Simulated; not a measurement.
# H_i (4-fold void) in MgS (F-43m): charge-transition levels and formation energies

Charge states of H_i (4-fold void) in MgS (F-43m), set against the band edges. Model: a cell of 72 host atoms with 1 H put in.

Method: place-levels on PBEsol runs: charge-transition levels and formation energies with image-charge correction and potential alignment at the atomic sites.

**1. The structure**

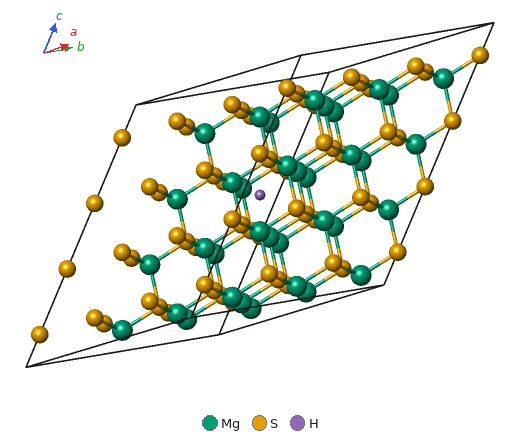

Start, viewed from a free direction; magnesium teal, sulfur orange, hydrogen purple. Bonds to atoms that aren't drawn are left out. Some periodic images of atoms are drawn too.

The cell holds 73 atoms: 36 Mg, 36 S and 1 H. Its edges and angles: a = 11.989 Å, b = 11.989 Å, c = 15.985 Å, α = 60.0°, β = 60.0°, γ = 60.0°. It derives from MgS (space group F-43m). Nearest the centre at fractional (0.250, 0.250, 0.688): H73 at 0.00 Å, Mg37 at 2.45 Å, Mg39 at 2.45 Å, Mg15 at 2.45 Å, Mg31 at 2.45 Å, S30 at 2.83 Å, S14 at 2.83 Å, S8 at 2.83 Å.

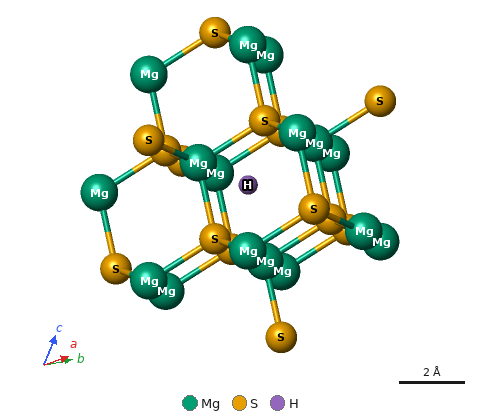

The atoms within 5 Å of the centre.

Coordinates:

```xyz
73
Lattice="0.0000 8.4773 8.4773 8.4773 0.0000 8.4773 11.3031 11.3031 0.0000" Properties=species:S:1:pos:R:3 pbc="T T T"
Mg    0.0000    0.0000    0.0000
S     1.4129    1.4129    1.4129
Mg    2.8258    2.8258    0.0000
S     4.2386    4.2386    1.4129
Mg    5.6515    5.6515    0.0000
S     7.0644    7.0644    1.4129
Mg    8.4773    8.4773    0.0000
S     9.8902    9.8902    1.4129
Mg    2.8258    0.0000    2.8258
S     4.2386    1.4129    4.2386
Mg    5.6515    2.8258    2.8258
S     7.0644    4.2386    4.2386
Mg    8.4773    5.6515    2.8258
S     9.8902    7.0644    4.2386
Mg   11.3031    8.4773    2.8258
S    12.7159    9.8902    4.2386
Mg    5.6515    0.0000    5.6515
S     7.0644    1.4129    7.0644
Mg    8.4773    2.8258    5.6515
S     9.8902    4.2386    7.0644
Mg   11.3031    5.6515    5.6515
S    12.7159    7.0644    7.0644
Mg   14.1288    8.4773    5.6515
S    15.5417    9.8902    7.0644
Mg    0.0000    2.8258    2.8258
S     1.4129    4.2386    4.2386
Mg    2.8258    5.6515    2.8258
S     4.2386    7.0644    4.2386
Mg    5.6515    8.4773    2.8258
S     7.0644    9.8902    4.2386
Mg    8.4773   11.3031    2.8258
S     9.8902   12.7159    4.2386
Mg    2.8258    2.8258    5.6515
S     4.2386    4.2386    7.0644
Mg    5.6515    5.6515    5.6515
S     7.0644    7.0644    7.0644
Mg    8.4773    8.4773    5.6515
S     9.8902    9.8902    7.0644
Mg   11.3031   11.3031    5.6515
S    12.7159   12.7159    7.0644
Mg    5.6515    2.8258    8.4773
S     7.0644    4.2386    9.8902
Mg    8.4773    5.6515    8.4773
S     9.8902    7.0644    9.8902
Mg   11.3031    8.4773    8.4773
S    12.7159    9.8902    9.8902
Mg   14.1288   11.3031    8.4773
S    15.5417   12.7159    9.8902
Mg    0.0000    5.6515    5.6515
S     1.4129    7.0644    7.0644
Mg    2.8258    8.4773    5.6515
S     4.2386    9.8902    7.0644
Mg    5.6515   11.3031    5.6515
S     7.0644   12.7159    7.0644
Mg    8.4773   14.1288    5.6515
S     9.8902   15.5417    7.0644
Mg    2.8258    5.6515    8.4773
S     4.2386    7.0644    9.8902
Mg    5.6515    8.4773    8.4773
S     7.0644    9.8902    9.8902
Mg    8.4773   11.3031    8.4773
S     9.8902   12.7159    9.8902
Mg   11.3031   14.1288    8.4773
S    12.7159   15.5417    9.8902
Mg    5.6515    5.6515   11.3031
S     7.0644    7.0644   12.7159
Mg    8.4773    8.4773   11.3031
S     9.8902    9.8902   12.7159
Mg   11.3031   11.3031   11.3031
S    12.7159   12.7159   12.7159
Mg   14.1288   14.1288   11.3031
S    15.5417   15.5417   12.7159
H     9.8902    9.8902    4.2386
```

The host's dielectric constants go in as inputs: 4.14 for the electrons alone, 6.69 with the ions, computed on the host (DFPT, PBEsol).

The cell's shortest repeat is 12.0 Å.

**2. The runs of each charge state**

A transition level is the Fermi level at which two charge states cost the same, so each charge needs its own total energy, at its own relaxed structure.

Random displacements of about 0.03 Å break the site symmetry at the start, so that the relaxation can reach a distorted minimum if there is one. Forces are taken at one point at (¼, ¼, ¼). The cell holds 1 electron more than the neutral one, with a uniform background that keeps it neutral on the whole.

One state's input; the others differ in charge, spin, start and seed, and in occupations where the table says so.

Input file qm1.relax/input.yaml:

```yaml
crystal:
  lattice:
    - [0.0, 2.8257662, 2.8257662]
    - [2.8257662, 0.0, 2.8257662]
    - [2.8257662, 2.8257662, 0.0]
  atoms:
    - { symbol: Mg, position: [0.0, 0.0, 0.0] }
    - { symbol: S, position: [0.25, 0.25, 0.25] }
  supercell: [3, 3, 4]
  defects: [{ interstitial: { symbol: H, position: [0.25, 0.25, 0.6875] } }]
total_charge: -1
basis:
  ecutwfc: 420
  xc_grid: 2
hamiltonian:
  xc: pbesol
kpoints:
  mp_grid: { grid: [1, 1, 1], shift: [0.25, 0.25, 0.25] }
scf:
  occupations: { method: fixed }
  max_iter: 60
output:
  forces: true
  charged_corrections: { epsilon: 4.14, static_epsilon: 6.69 }
relax:
  f_tol: 0.03
  max_steps: 80
  random_displacement: { amplitude: 0.03, seed: 612 }
checkpoint:
  write: "../qm1.relax.run"
  compress: false
  write_wavefunctions: true
  write_every: 100000
```

On the command line:

```sh
> dft run input.yaml --threads 4 --pin off --max-ram 6594MiB --backend cpu --events-out ev --progress --plain --runs-dir out
```

The run of this state that the levels use, under PBEsol:

Input file qm1.point/input.yaml:

```yaml
crystal:
  checkpoint: "../qm1.relax.run"
  host: checkpoint
total_charge: -1
basis:
  ecutwfc: 420
  xc_grid: 2
hamiltonian:
  xc: pbesol
kpoints:
  mp_grid: { grid: [1, 1, 1], shift: [0.25, 0.25, 0.25] }
scf:
  occupations: { method: fixed }
  max_iter: 60
output:
  forces: true
  eigenvalues: true
  charged_corrections:
    epsilon: 4.14
    static_epsilon: 6.69
    defect_position: [0.25, 0.25, 0.6875]
  eigenstates: { localisation: true }
  populations: true
  band_densities: [{ bands: [v1, v1] }, { bands: [c1, c1] }]
  write_density: true
  write_potential: true
  volumetric_format: npy
checkpoint:
  read: "../qm1.relax.run"
  write: "../qm1.point.run"
  compress: false
  write_wavefunctions: false
  write_every: 100000
```

Relaxations under PBEsol at one point at (¼, ¼, ¼); times on 4 threads of Arm Neoverse V2, shared host:

```
charge  moment (μB)  occupations    outcome  steps  largest displacement against the far atoms (Å)     time
    −1            0        fixed  converged      5                                            0.36  1.7 min
     0            1        fixed  converged      4                                            0.07  2.7 min
    +1            0        fixed  converged     25                                            2.19  7.3 min
```

Single points under PBEsol at one point at (¼, ¼, ¼); times on 4 threads of Arm Neoverse V2, shared host:

```
charge  moment (μB)  occupations    outcome  time
    −1            0        fixed  converged  25 s
     0            1        fixed  converged  56 s
    +1            0        fixed  converged  25 s
```

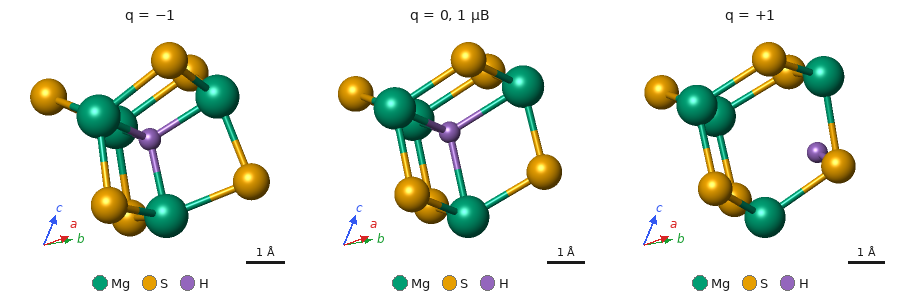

The structures near the centre after relaxation with PBEsol, by charge.

Distances (Å) from H73 to the nearest atoms after relaxation with PBEsol:

```
charge  moment (μB)       1.       2.       3.       4.       5.      6.
    −1            0  Mg 2.10  Mg 2.13  Mg 2.15  Mg 2.15   S 2.95  S 2.95
     0            1  Mg 2.38  Mg 2.40  Mg 2.40  Mg 2.41   S 2.84  S 2.84
    +1            0   S 1.38  Mg 2.48   S 2.64  Mg 2.69  Mg 2.72  S 2.88
```

**3. place-levels, PBEsol**

A charged cell interacts with its images and the background, and its potential has another zero than the host's. place-levels removes the first by a point-charge model, screened by the static dielectric constant since the ions have relaxed around the charge, and the second by comparing potentials at atoms far from the defect.

The host is a run of the defect-free crystal in the same cutoffs, grids and k-points, so that basis and sampling errors cancel in part in the differences. The host is run in a cell of 2 atoms on a matching mesh. Its band edges are searched through the zone by a band path, so the gap is smaller than, or equal to, that on the mesh. Chemical potentials are energies per atom of H (H2 molecule), run with the same functional and cutoff.

Input file levels.point.yaml:

```yaml
host:
  run: host.point.run
states: [qm1.point.run, q0_M1.point.run, qp1.point.run]
geometry_from:
  qm1.point.run: qm1.relax.run
  q0_M1.point.run: q0_M1.relax.run
  qp1.point.run: qp1.relax.run
  host.point.run: host.relax.run
chemical_potentials:
  H:
    energy: -15.609288
    dataset: "<sha256 of the dataset>"
```

On the command line:

```sh
> dft place-levels levels.point.yaml -- --threads 4 --pin off --max-ram 6594MiB
```

Numbers of over 12 decimals in the logs are rounded to 6 here.

What it wrote:

```text
[... repeated set-up lines and file paths are left out, and long positions are rounded to six places ...]
(+1/0) 2.468 eV above the valence edge, 0.847 eV under the conduction edge; not on the lower envelope
(0/-1) 1.241 eV above the valence edge, 2.074 eV under the conduction edge; not on the lower envelope
(+1/-1) 1.855 eV above the valence edge, 1.461 eV under the conduction edge: charges between them are lowest nowhere
formation energy of charge +1: -0.503 eV with the Fermi level at the valence edge
formation energy of charge 0: +1.965 eV with the Fermi level at the valence edge
formation energy of charge -1: +3.206 eV with the Fermi level at the valence edge
  edges by pbesol, gap 3.315 eV; the host is sampled to repeats of 11.99 Å
  the defect's cells are sampled to repeats of 11.99 Å, like sampling
  charge +1: -100810.0797 eV with its correction of +0.237 eV, at epsilon 6.69, aligned at sites: -0.0235 eV, mean over 42 atomic sites at or beyond 5.99 Å from the defect at [0.2500, 0.2500, 0.6875], with -0.008876 for the charge's moments and without [...]
  charge 0: +0.000 eV for its dipole among its images, +0.000 omitted
  charge -1: -100800.1265 eV with its correction of +0.226 eV, at epsilon 6.69, aligned at sites: +0.0338 eV, mean over 42 atomic sites at or beyond 5.99 Å from the defect at [0.2500, 0.2500, 0.6875], with -0.000235 for the charge's moments and without [...]
  of states[2] (qp1.point.run): how wide its charge is, is not read beside other atoms or cores, and a band state would take no correction. [...]
  of states[1] (q0_M1.point.run): stability_check_not_made
  of states[0] (qm1.point.run): how wide its charge is, is not read beside other atoms or cores, and a band state would take no correction. [...]
```

Wall time 0.17 s (4 threads of Arm Neoverse V2, shared host).

Levels between the charges placed, in eV above the valence top:

```
        gap (eV)  (+1/0)  (0/−1)
PBEsol      3.32    2.47    1.24
```

Corrections by state:

```
charge  moment (μB)  image terms and alignment (eV)  band filling (eV)  ε used  over the lowest of its charge, as the program ranks them, band filling apart (eV)
    +1          0.0                           0.237                  -    6.69                                                                              0.000
     0          1.0                           0.000                  -       -                                                                              0.000
    −1          0.0                           0.226                  -    6.69                                                                              0.000
```

From the program's caveats on the states, each cut to its opening words:

- charge +1, −1: how wide its charge is, is not read beside other atoms or cores, and a band state would take no correction
- charge 0 (1 μB): flagged: stability check not made

Chemical potentials of the elements' reference phases, run alike. Formation energies (elemental references), with the Fermi level at the valence top and at the conduction bottom (gap 3.32 eV):

```
charge  at valence top (eV)  at conduction bottom (eV)  correction included (eV)
    +1                -0.50                       2.81                      0.24
     0                 1.97                       1.97                      0.00
    −1                 3.21                      -0.11                      0.23
```

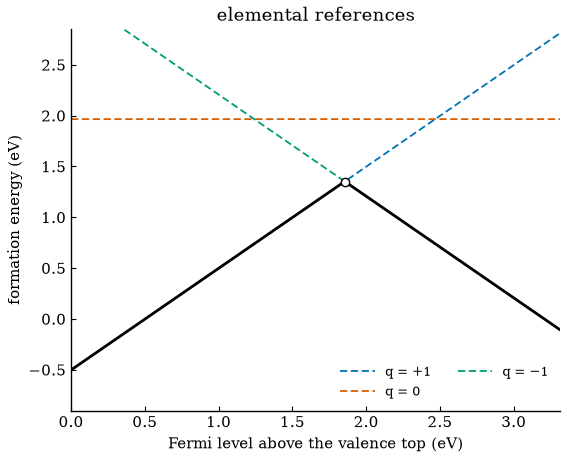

Formation energy against Fermi level; the thick line follows the lowest charge state and circles mark the transition levels.

The lowest state changes at 1.85 eV (+1/−1) above the valence top. The step +1/−1 skips a computed charge state: negative-U behaviour.

**4. What came out**

```
gap of the host                                                             : 3.32 eV (PBEsol)
level (plus 1/0)                                                            : 2.47 eV above the valence top, not a change between lowest states
level (0/minus 1)                                                           : 1.24 eV above the valence top, not a change between lowest states
level (plus 1/minus 1)                                                      : 1.85 eV above the valence top
lowest of the charges placed, just above the valence top (0.02 eV)          : +1
lowest of the charges placed, just below the conduction bottom (0.02 eV)    : −1
lowest formation energy at mid-gap of the charges run, elemental references : 1.15 eV
```

**Reading.** Of the charges placed (−1, 0 and +1), the lowest changes at 1.85 eV (+1/−1) above the valence top, in a gap of 3.32 eV. (+1/−1) passes over charge 0, which lies 0.61 eV above the two there; a lower structure or spin state of it, if missed, would change that. Charges above +1 and below −1 were not placed, so these runs say nothing of levels that involve them. States placed: +1 at 0 μB; 0 at 1 μB; −1 at 0 μB. Other spin states or structures, where not listed, weren't placed. At charge +1 the atom put in ends up to 2.2 Å from its starting place, so the name tells the start alone and the levels can join different sites. H is taken at its element; compounds, which aren't counted here, bound the chemical potentials and would shift these formation energies. Keep in mind: one k-point off the zone centre stands for the whole zone; PBEsol makes the gap too small and tends to spread out bound carriers.

[Logs are printed without paths, hosts, clocks, repeated set-up lines and the standing remarks that a program may print on its own settings, such as how far it seeks lower states.]

[Hosts, paths, dates, database ids (printed as entryN), source tags and the programs' standing remarks are cut or masked in the printed files.]

[Where a table of states has a column of steps, it counts the stored structures, which are thinned; the runs took as many ionic steps or more.]

[A defect's name tells the site on which it was built; relaxed atoms can leave that site.]

[For some hosts the program warned that the k-mesh of the response run may be too coarse for force constants and the static dielectric constant; such warnings are not shown here.]
